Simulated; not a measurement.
**GaLi− (doublet): PBE0, B3LYP, r2SCANh over a scan of the distance Ga1–Li2, aug-cc-pVDZ**

Aim: run GaLi− (doublet) with these functionals over a scan of the distance Ga1–Li2, and hold them against the top wave-function level at the same points.

The runs use an electronic-structure code, Gaussian basis; aug-cc-pVDZ, all electrons in the functionals.

The runs, in order: PBE0, B3LYP, r2SCANh, at 2.274 Å; 2.567 Å; 2.809 Å; 3.022 Å; 3.427 Å; 3.837 Å; 4.491 Å; 5.075 Å; 6.133 Å; 7.617 Å; 9.781 Å (not every functional at every point).

30 further runs of the same task are left out: 12 for a known fault of the program, 14 that didn't finish, 4 set aside as unsound or not needed.

**1. What is computed**

The geometry derives from a PBE0/def2-TZVPD stationary point (not a proven minimum). One bond is set to the value named and the two fragments are kept rigid. No spin-orbit coupling is included. The filled d shell of Ga may be among the frozen orbitals whatever the setting's name suggests; the logs give the count.

2 atoms, charge -1, spin multiplicity 2.

Atoms are counted from 1 here; the program's logs count them from 0.

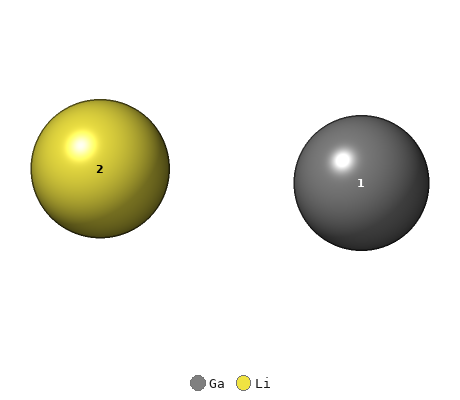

The structure; gallium grey, lithium yellow; atoms are numbered from 1 in the order of the file.

No dispersion term is added. B3LYP takes the VWN-RPA correlation.

The geometry shown and the zero of energy belong to the point 2.809 Å. The yardstick, FCI, and other wave-function levels (R restricted, U unrestricted, valence and pair active spaces) come from earlier runs.

**2. PBE0, 2.274 Å**

in.yaml

```yaml
crystal:
  periodic: [false, false, false]
  atoms:
    - {symbol: Ga, position_ang: [0.000000, 0.000000, 0.000000]}
    - {symbol: Li, position_ang: [0.000000, 0.000000, 2.274000]}
basis:
  gaussian: {orbitals: aug-cc-pVDZ}
total_charge: -1
magnetization: {spin_polarized: true, initial_magnetization: 1}
hamiltonian: {xc: {name: PBE0}}
output: {forces: true, orbitals: {seedname: orbitals}}
```

Launch:

```console
> dft run in.yaml --threads 1 --pin off --events-out ev --progress --plain --max-ram 2393MiB
```

What it wrote (excerpt; [...] marks lines left out):

```text
Functional definition: PBE0
  name "PBE0"
  cite "Adamo & Barone, J. Chem. Phys. 110, 6158 (1999) doi:10.1063/1.478522"
  cite "Perdew, Burke & Ernzerhof, Phys. Rev. Lett. 77, 3865 (1996) doi:10.1103/PhysRevLett.77.3865"
  parent pbe
[...]
608 factors; integrals over basis functions are off by at most 5.9e-4 eV
[...]
mean field -52573.35923594 eV, -1932.0353164182 hartree, gradient 4.5e-7 eV, S^2 1.476986; 18 other end points of the search recorded, 0 dependent functions left out
[...]
reference -52573.35927834 eV, -1932.0353179761 hartree; 18, 17 occupied and 41, 42 virtual orbitals, 608 factors
Total energy: -52573.35927834 eV, -1932.0353179761 hartree
Atom 0 at     0.000000     0.000000     0.000000 Å, force     0.000000     0.000000    -1.570989 eV/Å
Atom 1 at     0.000000     0.000000     2.274000 Å, force    -0.000000    -0.000000     1.570989 eV/Å
Dipole moment:    -0.347733    -0.015146    -1.290152 e Å
```

Run time: 37 s. Hardware: 1 thread of Arm Neoverse V2, shared host.

From the report: ⟨S²⟩ of the determinant 1.477 (pure doublet: 0.75). The determinant is far from a pure spin state, so its energy mixes those of several spin states (harmless only where they are near-degenerate, as at dissociation).

**3. PBE0, 2.567 Å**

Edit in.yaml of step 2 so:

```diff
@@ -4,3 +4,3 @@
     - {symbol: Ga, position_ang: [0.000000, 0.000000, 0.000000]}
-    - {symbol: Li, position_ang: [0.000000, 0.000000, 2.274000]}
+    - {symbol: Li, position_ang: [0.000000, 0.000000, 2.567000]}
 basis:
```

The command is unchanged.

What it wrote (excerpt; [...] marks lines left out):

```text
Functional definition: PBE0
  name "PBE0"
  cite "Adamo & Barone, J. Chem. Phys. 110, 6158 (1999) doi:10.1063/1.478522"
  cite "Perdew, Burke & Ernzerhof, Phys. Rev. Lett. 77, 3865 (1996) doi:10.1103/PhysRevLett.77.3865"
  parent pbe
[...]
608 factors; integrals over basis functions are off by at most 6.0e-4 eV
[...]
mean field -52573.65613570 eV, -1932.0462272828 hartree, gradient 2.8e-6 eV, S^2 1.369278; 19 other end points of the search recorded, 0 dependent functions left out
[...]
reference -52573.65617642 eV, -1932.0462287794 hartree; 18, 17 occupied and 41, 42 virtual orbitals, 608 factors
Total energy: -52573.65617642 eV, -1932.0462287794 hartree
Atom 0 at     0.000000     0.000000     0.000000 Å, force    -0.000000     0.000000    -0.503450 eV/Å
Atom 1 at     0.000000     0.000000     2.567000 Å, force     0.000000    -0.000000     0.503450 eV/Å
Dipole moment:     0.000000    -0.000000    -1.541256 e Å
```

It took 38 s on 1 thread of Arm Neoverse V2, shared host.

From the report: ⟨S²⟩ of the determinant 1.369 (pure doublet: 0.75). The determinant is far from a pure spin state, so its energy mixes those of several spin states (harmless only where they are near-degenerate, as at dissociation).

The fields below are evaluated on a grid from the run's orbitals.

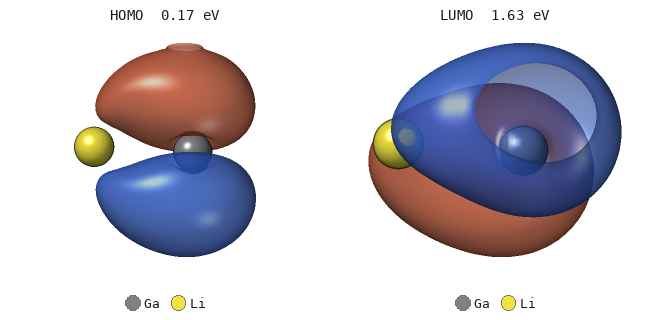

Frontier orbitals at PBE0/aug-cc-pVDZ (alpha spin); each surface holds 70 % of the orbital's density, blue and red mark the sign. The HOMO is diffuse and is cut off by the edge of the grid. The LUMO is diffuse and is cut off by the edge of the grid.

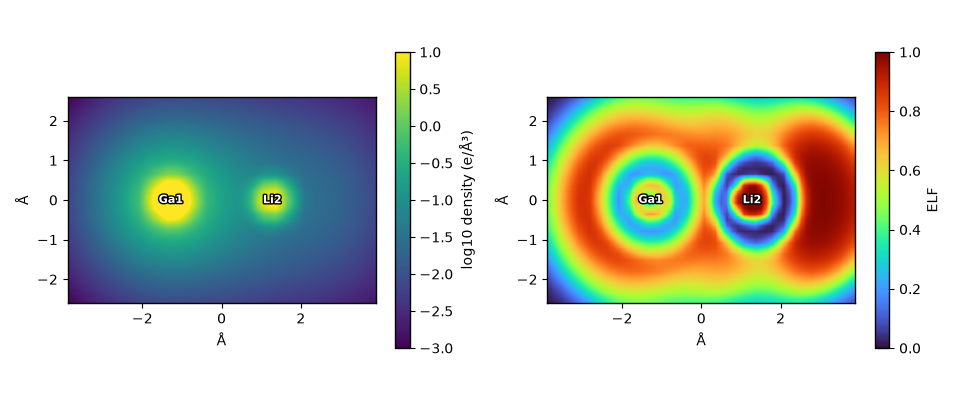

Density (left) and ELF (right) in a plane through or near 2 of the atoms.

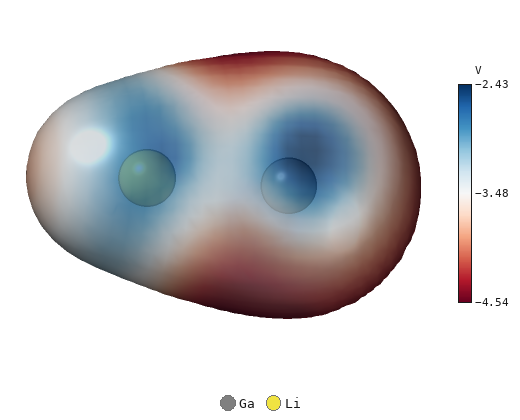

The potential that a unit positive charge feels on the 0.002 e/bohr³ surface, from -4.54 to -2.43 V.

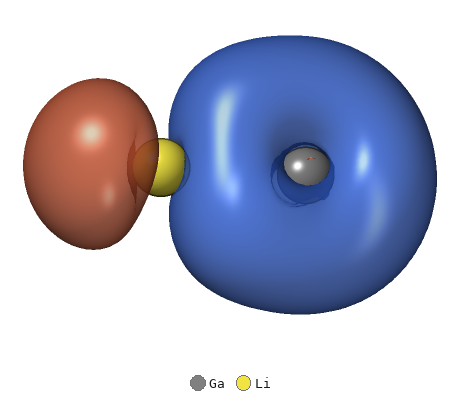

Spin density at ±0.01 e/Å³ (alpha excess blue, beta excess red).

**4. PBE0, 2.809 Å**

Edit in.yaml of step 3 so:

```diff
@@ -4,3 +4,3 @@
     - {symbol: Ga, position_ang: [0.000000, 0.000000, 0.000000]}
-    - {symbol: Li, position_ang: [0.000000, 0.000000, 2.567000]}
+    - {symbol: Li, position_ang: [0.000000, 0.000000, 2.808800]}
 basis:
```

Launched as before.

What it wrote (excerpt; [...] marks lines left out):

```text
Functional definition: PBE0
  name "PBE0"
  cite "Adamo & Barone, J. Chem. Phys. 110, 6158 (1999) doi:10.1063/1.478522"
  cite "Perdew, Burke & Ernzerhof, Phys. Rev. Lett. 77, 3865 (1996) doi:10.1103/PhysRevLett.77.3865"
  parent pbe
[...]
609 factors; integrals over basis functions are off by at most 4.9e-4 eV
[...]
mean field -52573.71381218 eV, -1932.0483468543 hartree, gradient 5.2e-6 eV, S^2 1.350207; 19 other end points of the search recorded, 0 dependent functions left out
[...]
reference -52573.71384977 eV, -1932.0483482359 hartree; 18, 17 occupied and 41, 42 virtual orbitals, 609 factors
Total energy: -52573.71384977 eV, -1932.0483482359 hartree
Atom 0 at     0.000000     0.000000     0.000000 Å, force     0.000000    -0.000000    -0.028679 eV/Å
Atom 1 at     0.000000     0.000000     2.808800 Å, force    -0.000000     0.000000     0.028679 eV/Å
Dipole moment:     0.000000     0.000000    -1.535692 e Å
```

It took 36 s on 1 thread of Arm Neoverse V2, shared host.

From the report: ⟨S²⟩ of the determinant 1.350 (pure doublet: 0.75). The determinant is far from a pure spin state, so its energy mixes those of several spin states (harmless only where they are near-degenerate, as at dissociation).

**5. PBE0, 3.022 Å**

Edit in.yaml of step 4 so:

```diff
@@ -4,3 +4,3 @@
     - {symbol: Ga, position_ang: [0.000000, 0.000000, 0.000000]}
-    - {symbol: Li, position_ang: [0.000000, 0.000000, 2.808800]}
+    - {symbol: Li, position_ang: [0.000000, 0.000000, 3.022000]}
 basis:
```

Same command.

What it wrote (excerpt; [...] marks lines left out):

```text
Functional definition: PBE0
  name "PBE0"
  cite "Adamo & Barone, J. Chem. Phys. 110, 6158 (1999) doi:10.1063/1.478522"
  cite "Perdew, Burke & Ernzerhof, Phys. Rev. Lett. 77, 3865 (1996) doi:10.1103/PhysRevLett.77.3865"
  parent pbe
[...]
609 factors; integrals over basis functions are off by at most 3.9e-4 eV
[...]
mean field -52573.69508389 eV, -1932.0476586026 hartree, gradient 1.4e-5 eV, S^2 1.341870; 19 other end points of the search recorded, 0 dependent functions left out
[...]
reference -52573.69512026 eV, -1932.0476599390 hartree; 18, 17 occupied and 41, 42 virtual orbitals, 609 factors
Total energy: -52573.69512026 eV, -1932.0476599390 hartree
Atom 0 at     0.000000     0.000000     0.000000 Å, force    -0.000000    -0.000000     0.180774 eV/Å
Atom 1 at     0.000000     0.000000     3.022000 Å, force     0.000000     0.000000    -0.180774 eV/Å
Dipole moment:    -0.000000     0.000000    -1.560286 e Å
```

It took 33 s on 1 thread of Arm Neoverse V2, shared host.

From the report: ⟨S²⟩ of the determinant 1.342 (pure doublet: 0.75). The determinant is far from a pure spin state, so its energy mixes those of several spin states (harmless only where they are near-degenerate, as at dissociation).

From 2.809 Å: +0.019 eV.

**6. PBE0, 3.427 Å**

in.yaml

```yaml
crystal:
  periodic: [false, false, false]
  atoms:
    - {symbol: Ga, position_ang: [0.000000, 0.000000, 0.000000]}
    - {symbol: Li, position_ang: [0.000000, 0.000000, 3.427000]}
basis:
  gaussian: {orbitals: aug-cc-pVDZ}
total_charge: -1
magnetization: {spin_polarized: true, initial_magnetization: 1}
hamiltonian: {xc: {name: PBE0}}
output: {orbitals: {seedname: orbitals}}
```

Same command.

What it wrote (excerpt; [...] marks lines left out):

```text
Functional definition: PBE0
  name "PBE0"
  cite "Adamo & Barone, J. Chem. Phys. 110, 6158 (1999) doi:10.1063/1.478522"
  cite "Perdew, Burke & Ernzerhof, Phys. Rev. Lett. 77, 3865 (1996) doi:10.1103/PhysRevLett.77.3865"
  parent pbe
[...]
609 factors; integrals over basis functions are off by at most 4.7e-4 eV
[...]
mean field -52573.58574607 eV, -1932.0436405117 hartree, gradient 2.2e-5 eV, S^2 1.336964; 14 other end points of the search recorded, 0 dependent functions left out
reference -52573.58578249 eV, -1932.0436418503 hartree; 18, 17 occupied and 41, 42 virtual orbitals, 609 factors
Total energy: -52573.58578249 eV, -1932.0436418503 hartree
```

Wall time 25 s (1 thread of Arm Neoverse V2, shared host).

From the report: ⟨S²⟩ of the determinant 1.337 (pure doublet: 0.75). The determinant is far from a pure spin state, so its energy mixes those of several spin states (harmless only where they are near-degenerate, as at dissociation).

From 2.809 Å: +0.128 eV.

**7. PBE0, 3.837 Å**

in.yaml

```yaml
crystal:
  periodic: [false, false, false]
  atoms:
    - {symbol: Ga, position_ang: [0.000000, 0.000000, 0.000000]}
    - {symbol: Li, position_ang: [0.000000, 0.000000, 3.837000]}
basis:
  gaussian: {orbitals: aug-cc-pVDZ}
total_charge: -1
magnetization: {spin_polarized: true, initial_magnetization: 1}
hamiltonian: {xc: {name: PBE0}}
output: {forces: true, orbitals: {seedname: orbitals}}
```

Launched as before.

What it wrote (excerpt; [...] marks lines left out):

```text
Functional definition: PBE0
  name "PBE0"
  cite "Adamo & Barone, J. Chem. Phys. 110, 6158 (1999) doi:10.1063/1.478522"
  cite "Perdew, Burke & Ernzerhof, Phys. Rev. Lett. 77, 3865 (1996) doi:10.1103/PhysRevLett.77.3865"
  parent pbe
[...]
609 factors; integrals over basis functions are off by at most 4.9e-4 eV
[...]
mean field -52573.45066268 eV, -1932.0386762888 hartree, gradient 1.0e-5 eV, S^2 1.335112; 17 other end points of the search recorded, 0 dependent functions left out
[...]
reference -52573.45070002 eV, -1932.0386776608 hartree; 18, 17 occupied and 41, 42 virtual orbitals, 609 factors
Total energy: -52573.45070002 eV, -1932.0386776608 hartree
Atom 0 at     0.000000     0.000000     0.000000 Å, force     0.000000     0.000000     0.324660 eV/Å
Atom 1 at     0.000000     0.000000     3.837000 Å, force     0.000000    -0.000000    -0.324660 eV/Å
Dipole moment:    -0.000000     0.000000    -1.788789 e Å
```

Run time: 26 s. Hardware: 1 thread of Arm Neoverse V2, shared host.

From the report: ⟨S²⟩ of the determinant 1.335 (pure doublet: 0.75). The determinant is far from a pure spin state, so its energy mixes those of several spin states (harmless only where they are near-degenerate, as at dissociation).

From 2.809 Å: +0.263 eV.

Orbitals, density, ELF and potential are computed afterwards from the orbital file.

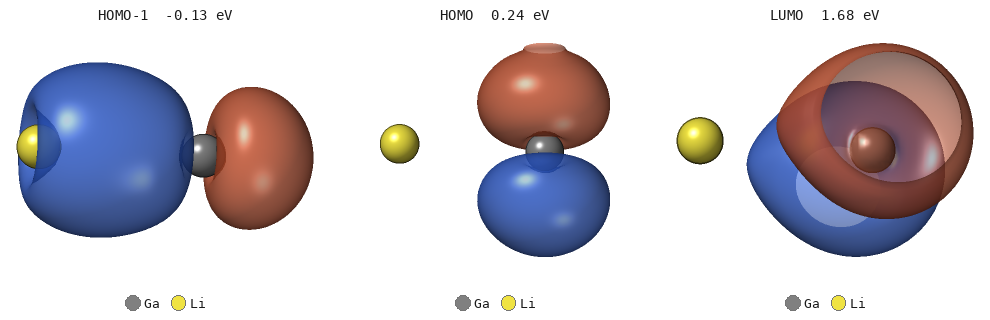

Frontier orbitals at PBE0/aug-cc-pVDZ (alpha spin); each surface holds 70 % of the orbital's density, blue and red mark the sign. The HOMO is diffuse and is cut off by the edge of the grid. The LUMO is diffuse and is cut off by the edge of the grid.

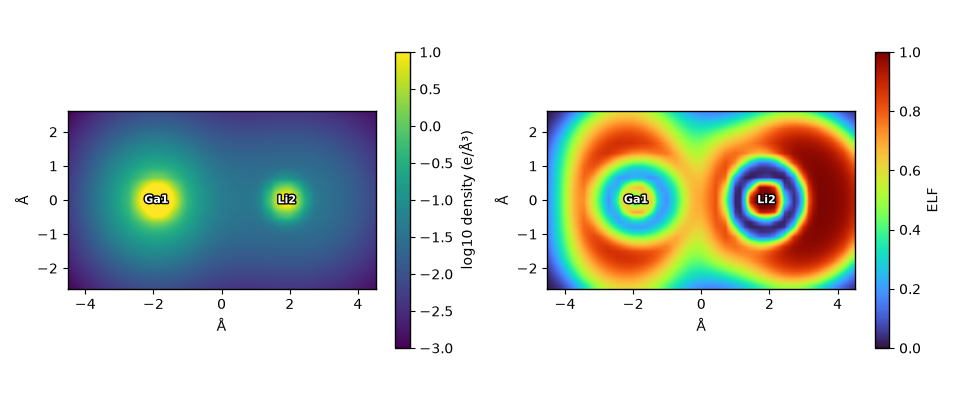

Density (left) and ELF (right) in a plane through or near 2 of the atoms.

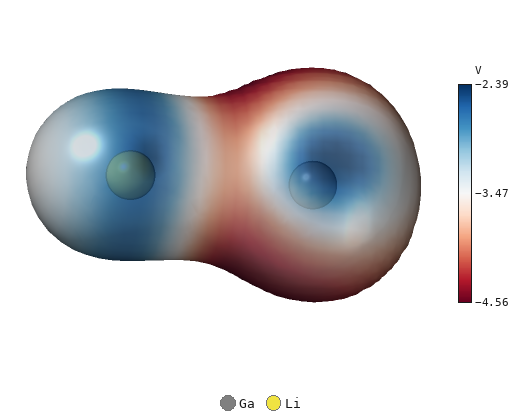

The potential that a unit positive charge feels on the 0.002 e/bohr³ surface, from -4.56 to -2.39 V.

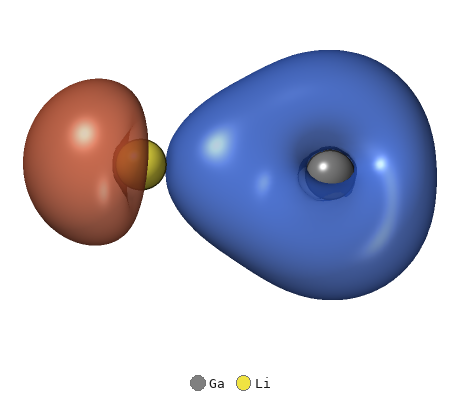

Spin density at ±0.01 e/Å³ (alpha excess blue, beta excess red).

(Continued in part 2 of 3.)
